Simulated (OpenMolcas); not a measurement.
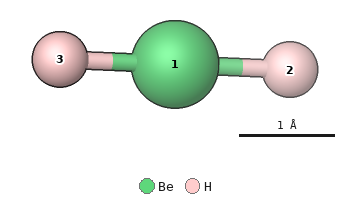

**Figure 1.** The structure (ball-and-stick view, seen at an oblique angle; atoms are numbered from 1 in the order of the input). Sticks mark near contacts. Bond lengths as drawn: Be–H 1.28 Å.

BeH₂ (charge +1): single-point calculation

- system: BeH₂ (beryllium dihydride), charge +1, multiplicity 2
- method: MC-PDFT (tPBE)/STO-3G (OpenMolcas 26.06)

The geometry is that of the parent species in another charge or spin state. The geometry comes from this level: GFN2-xTB.

What the program printed
```
--- Start Module: gateway ---

                                              &GATEWAY

                       available to each process: 1.9 GB of memory, 1 thread

 Basis Set     1 Label: BE.STO-3G
 Basis set is read from library:.
 basistype.tbl is not found

 Basis Set     2 Label: H.STO-3G
 Basis set is read from library:.
 basistype.tbl is not found

++    Symmetry information:
      ---------------------

                    Character Table for C1

                             E
                    a        1  x, y, xy, Rz, z, xz, Ry, yz, Rx, I
--

++    Basis set information:
      ----------------------

      Basis set label: BE.STO-3G.........

      Electronic valence basis set:
      ------------------
      Associated Effective Charge   4.000000 au
      Associated Actual Charge      4.000000 au
      Nuclear Model: Point charge

      Shell  nPrim  nBasis  Cartesian Spherical Contaminant
         s       6       2        X
         p       3       1        X

      Basis set label: H.STO-3G.........

      Electronic valence basis set:
      ------------------
      Associated Effective Charge   1.000000 au
      Associated Actual Charge      1.000000 au
      Nuclear Model: Point charge

      Shell  nPrim  nBasis  Cartesian Spherical Contaminant
         s       3       1        X
--

++    Molecular structure info:
      -------------------------

                    ************************************************
                    **** Cartesian Coordinates / bohr, angstrom ****
                    ************************************************

     Center  Label                x              y              z                     x              y              z
        1      BE1              0.001153      -0.000605       0.000548              0.000610      -0.000320       0.000290
        2      H2               1.342877       1.780424       0.932731              0.710620       0.942160       0.493580
        3      H3              -1.344011      -1.779820      -0.933279             -0.711220      -0.941840      -0.493870

                    ***************************************
                    *    InterNuclear Distances / bohr    *
                    ***************************************

               1 BE1           2 H2            3 H3
    1 BE1      0.000000
    2 H2       2.416869        0.000000
    3 H3       2.418079        4.834946        0.000000

                    *******************************************
                    *    InterNuclear Distances / angstrom    *
                    *******************************************

               1 BE1           2 H2            3 H3
    1 BE1      0.000000
    2 H2       1.278952        0.000000
    3 H3       1.279592        2.558543        0.000000

                    **************************************
                    *    Valence Bond Angles / degree    *
                    **************************************
                          Atom centers                 Phi
                      2 H2       1 BE1      3 H3       179.90
--

            Nuclear Potential Energy              3.51606755 au

--- Stop Module: gateway /rc=_RC_ALL_IS_WELL_ ---

--- Start Module: seward ---

                                              &SEWARD

                       available to each process: 1.9 GB of memory, 1 thread

               SEWARD will generate:
                  Multipole Moment integrals up to order  2
                  Kinetic Energy integrals
                  Nuclear Attraction integrals (point charge)
                  One-Electron Hamiltonian integrals
                  Velocity integrals
                  Orbital angular momentum around (  0.0008  -0.0004   0.0004 )
                  Velocity quadrupole around (  0.0008  -0.0004   0.0004 )
                  Two-Electron Repulsion integrals

                   Integrals are discarded if absolute value <: 1.00E-14
                   Integral cutoff threshold is set to       <: 1.00E-16

            Nuclear Potential Energy              3.51606755 au

      Basis set specifications :
      Symmetry species         a
      Basis functions            7

--- Stop Module: seward /rc=_RC_ALL_IS_WELL_ ---

--- Start Module: rasscf ---

                                              &RASSCF

                       available to each process: 1.9 GB of memory, 1 thread

      Header of the ONEINT file:
      --------------------------

      OrdInt status: non-squared

      Cartesian coordinates in angstrom:
      -----------------------------------------------------
      No.  Label        X            Y            Z
      -----------------------------------------------------
       1   BE1        0.00061000  -0.00032000   0.00029000
       2   H2         0.71062000   0.94216000   0.49358000
       3   H3        -0.71122000  -0.94184000  -0.49387000
      -----------------------------------------------------
      Nuclear repulsion energy =    3.51606755

++    Wave function specifications:
      -----------------------------

      Number of closed shell electrons           2
      Number of electrons in active shells       3
      Max number of holes in RAS1 space          0
      Max nr of electrons in RAS3 space          0
      Number of inactive orbitals                1
      Number of active orbitals                  6
      Number of secondary orbitals               0
      Spin quantum number                      0.5
      State symmetry                             1
--

++    Orbital specifications:
      -----------------------

      Symmetry species                           1
                                                 a
      Frozen orbitals                            0
      Inactive orbitals                          1
      Active orbitals                            6
      RAS1 orbitals                              0
      RAS2 orbitals                              6
      RAS3 orbitals                              0
      Secondary orbitals                         0
      Deleted orbitals                           0
      Number of basis functions                  7
--

++    CI expansion specifications:
      ----------------------------

      Number of CSFs                            70
      Number of determinants                    90
      Number of root(s) required                 1
      Root chosen for geometry opt.              1
      CI root used                               1

      highest root included in the CI            1
      max. size of the explicit Hamiltonian     70
--

++    Optimization specifications:
      ----------------------------

      RASSCF algorithm: Conventional
      Maximum number of macro iterations       200
      Maximum number of SX iterations          100
      Threshold for RASSCF energy            1.000E-08
      Threshold for max MO rotation          1.000E-01
      Threshold for max BLB element          1.000E-04
      Level shift parameter                  5.000E-01
      Make Quasi-Newton update
--

      The MO-coefficients are taken from the file:
      step2.RasOrb
      Title: RASSCF average (pseudo-natural) orbitals

      Total molecular charge    1.00

      ************************************************************************************************************************
      *                                            Wave function control section                                             *
      ************************************************************************************************************************

                                         RASSCF iterations: Energy and convergence statistics
                                         ----------------------------------------------------

          iter iter root      energy       change     param      element    value   shift minimum  type update hh:mm:ss
 Nr of preliminary CI iterations:   1
        1   1    2    1   -15.16933520    0.00E+00   4.37E-08    1   6 1 -4.35E-07   0.00   0.00    SX    NO    0:00:00
        2   1    1    1   -15.16933520   -4.26E-14   0.00E+00    1   6 1 -3.40E-08   0.00   0.00    SX    NO    0:00:00
        3   1    1    1   -15.16933520    0.00E+00   0.00E+00    1   6 1 -3.40E-08   0.00   0.00    SX    NO    0:00:00
        4   1    1    1   -15.16933520   -1.07E-14   0.00E+00    1   6 1 -3.40E-08   0.00   0.00    SX    NO    0:00:00
      Convergence after  4 iterations
        5   1    1    1   -15.16933520    1.24E-14   0.00E+00    1   6 1 -3.40E-08   0.00   0.00    SX    NO    0:00:00

      ************************************************************************************************************************
                                                      Wave function printout:
                       occupation of active orbitals, and spin coupling of open shells (u,d: Spin up or down)
      ************************************************************************************************************************

      Note: transformation to natural orbitals
      has been made, which may change the order of the CSFs.

      printout of CI-coefficients larger than  0.05 for root  1
      energy=     -15.169335
      conf/sym  111111     Coeff  Weight
             1  2u0000  -0.97826 0.95699
             8  0u2000  -0.05565 0.00310
            13  ud00u0   0.14166 0.02007
            28  uu00d0   0.08244 0.00680
            45  0u0200  -0.05565 0.00310
            48  0u0020  -0.07141 0.00510

      Natural orbitals and occupation numbers for root  1
      sym 1:   1.943095   0.999884   0.006204   0.006204   0.039333   0.005280

      ************************************************************************************************************************
      *                                                    Final results                                                     *
      ************************************************************************************************************************

++    Final optimization conditions:
      ------------------------------

      Average CI energy                             -15.16933520
      RASSCF energy for state  1                    -15.16933520
      Super-CI energy                                 0.00000000
      RASSCF energy change                            0.00000000
      Max change in MO coefficients               0.000E+00
      Max non-diagonal density matrix element     0.000E+00
      Maximum BLB matrix element                 -3.398E-08
      (orbital pair   1,   6 in symmetry   1)
      Norm of electronic gradient            3.495E-08
--

      Final state energy(ies):
      ------------------------

::    RASSCF root number  1 Total energy:    -15.16933520
      Von Neumann Entropy (Root   1) =  0.72627

      Mulliken population analysis for root number:  1
      -----------------------------------------------

++    Molecular charges:
      ------------------

      Mulliken charges per centre
      ---------------------------

                BE1     H2      H3
      Total    3.3745  0.8131  0.8124

      N-E      0.6255  0.1869  0.1876

      Total electronic charge=    5.000000

      Total            charge=    1.000000
--

      Expectation values of various properties for root number:  1
      -----------------------------------------------------------

++    Molecular properties:
      ---------------------

      Charge (e):
                      =    1.0000
      Dipole Moment (debye):
      Origin of the operator (angstrom)=    0.0004   -0.0002    0.0002
                   X= -4.0999E-03               Y= -9.5450E-03               Z= -3.3279E-03           Total=  1.0908E-02
      Center of Charge (angstrom)
                     X=   -0.00040991               Y=   -0.00221948               Z=   -0.00048235
      Quadrupole Moment (debye*angstrom):
      Origin of the operator (angstrom)=    0.0004   -0.0002    0.0002
                  XX= -4.3172E+00              XY=  6.6294E-01              XZ=  3.4747E-01              YY= -3.9391E+00
                  YZ=  4.6040E-01              ZZ= -4.5762E+00
      In traceless form (debye*angstrom)
                  XX= -5.9545E-02              XY=  9.9441E-01              XZ=  5.2120E-01              YY=  5.0761E-01
                  YZ=  6.9061E-01              ZZ= -4.4806E-01
--

      Mulliken spin population analysis for root number:  1
      ---------------------------------------------------

++    Molecular charges:
      ------------------

      Mulliken spin population per centre
      ---------------------------

                BE1     H2      H3
      Total    0.2227  0.3877  0.3896

      Total electronic spin=    1.000000
--

      Average orbitals are written to the RASORB file
      Natural orbitals for root   1 are written to the RASORB.1 file
      Spin density orbitals for root   1 are written to the SPDORB.1 file

--- Stop Module: rasscf /rc=_RC_ALL_IS_WELL_ ---

--- Start Module: mcpdft ---

                                              &MCPDFT

                       available to each process: 1.9 GB of memory, 1 thread

 ###############################################################################
 ###    WARNING: Deprecation warning: KSDF should be replaced                ###
 ###    with FUNC keyword                                                    ###
 ###############################################################################

++    Wave function specifications:
      -----------------------------

      Number of closed shell electrons           2
      Number of electrons in active shells       3
      Max number of holes in RAS1 space          0
      Max nr of electrons in RAS3 space          0
      Number of inactive orbitals                1
      Number of active orbitals                  6
      Number of secondary orbitals               0
      Spin quantum number                      0.5
      State symmetry                             1
      Number of CSFs                            70
      Number of RASSCF root(s) available         1
--

++    Orbital specifications:
      -----------------------

      Symmetry species                           1
                                                 a
      Frozen orbitals                            0
      Inactive orbitals                          1
      Active orbitals                            6
      RAS1 orbitals                              0
      RAS2 orbitals                              6
      RAS3 orbitals                              0
      Secondary orbitals                         0
      Deleted orbitals                           0
      Number of basis functions                  7
--

++    MCPDFT specifications:
      ----------------------

      Cholesky decomposition                     Off
      Type of calculation                        MC-PDFT
      On-Top Functional                          T:PBE
      Exchange scaling factor                    1.00
      Correlation scaling factor                 1.00
      Wave function energy weight                0.00
--

      Numerical integration parameters
      --------------------------------
      Radial quadrature type:                         MHL
      Size of radial grid:                            75
      Lebedev angular grid:                           29
      Angular grid pruned with the crowding factor:  3.00E+00
                                 and fading factor:  6.00E+00
      Screening threshold for integral computation:   1.00E-11
      Radial quadrature accuracy:                     1.00E-25
      Maximum batch size:                             128
      AO values are stored on disk

++    DFT functional specifications:
      ------------------------------
      Using Libxc version: 6.2.2
      Please cite the following reference:
      S. Lehtola, C. Steigemann, M. J.T. Oliveira, and M. A.L. Marques.,  SoftwareX 7, 1–5 (2018) doi:10.1016/j.softx.2017.11.002

      * Perdew, Burke & Ernzerhof
        - J. P. Perdew, K. Burke, and M. Ernzerhof.,  Phys. Rev. Lett. 77, 3865 (1996) doi:10.1103/PhysRevLett.77.3865
        - J. P. Perdew, K. Burke, and M. Ernzerhof.,  Phys. Rev. Lett. 78, 1396 (1997) doi:10.1103/PhysRevLett.78.1396
      * Perdew, Burke & Ernzerhof
        - J. P. Perdew, K. Burke, and M. Ernzerhof.,  Phys. Rev. Lett. 77, 3865 (1996) doi:10.1103/PhysRevLett.77.3865
        - J. P. Perdew, K. Burke, and M. Ernzerhof.,  Phys. Rev. Lett. 78, 1396 (1997) doi:10.1103/PhysRevLett.78.1396
--
   File JOBOLD not found -- use JOBIPH.
      The MO-coefficients are taken from the file:
      JOBIPH
 Reference MC-SCF energies taken from JOBIPH

++    MC-PDFT RESULTS, STATE 0001
      ---------------------------

      MCSCF reference energy                                              -15.16933520

      Integrated total density:                                                  5.000
      Integrated alpha density before functional transformation:                 3.000
      Integrated  beta density before functional transformation:                 2.000
      Integrated alpha density  after functional transformation:                 3.406
      Integrated  beta density  after functional transformation:                 1.594
      Integrated alpha tau     before functional transformation:                 0.000
      Integrated  beta tau     before functional transformation:                 0.000
      Integrated alpha tau      after functional transformation:                 0.000
      Integrated  beta tau      after functional transformation:                 0.000
      NOTE:
      Densities after transformation are intermediate quantities
      and should not be interpreted as real spin densities

      Exchange energy scaling factor                                          1.000000
      Correlation energy scaling factor                                       1.000000

      Integrated alpha exchange energy                                       -1.897767
      Integrated beta  exchange energy                                       -1.250924
      Integrated  correlation   energy                                       -0.099039

      Nuclear Repulsion energy                                              3.51606755
      CASSCF contribution energy                                          -11.97049698
      On-top energy                                                        -3.24772922

      Total MCPDFT energy for state   1                                   -15.21822621
--

::    MCPDFT root number  1 Total energy:    -15.21822621

--- Stop Module: mcpdft /rc=_RC_ALL_IS_WELL_ ---

.##################.
.# Happy landing! #.
.##################.

    Timing: Wall=1.33 User=0.89 System=0.40
```

The run was set up as follows.

The input
```
* BeH2 MC-PDFT

&GATEWAY
 BASLIB=$CurrDir
 COORD
 3
 angstrom
 Be       0.000610      -0.000320       0.000290
 H        0.710620       0.942160       0.493580
 H       -0.711220      -0.941840      -0.493870
 BASIS=STO-3G
 GROUP=NoSym

&SEWARD

&RASSCF
 FILEORB=$CurrDir/step2.RasOrb
 SPIN=2
 NACTEL=3 0 0
 INACTIVE=1
 RAS2=6
 ORBLISTING=Nothing

&MCPDFT
 KSDFT=T:PBE
```

Command:
```bash
export MOLCAS_MEM=1860
pymolcas step7.input > step7.log
```

Key numbers

```csv
quantity,value
outcome,converged
total energy,−15.218226 hartree
basis functions,7
hardware,"1 thread of Intel Xeon (Granite Rapids), 64 GiB of memory available, shared host"
wall time,1.6 s
peak memory,0.37 GiB
```
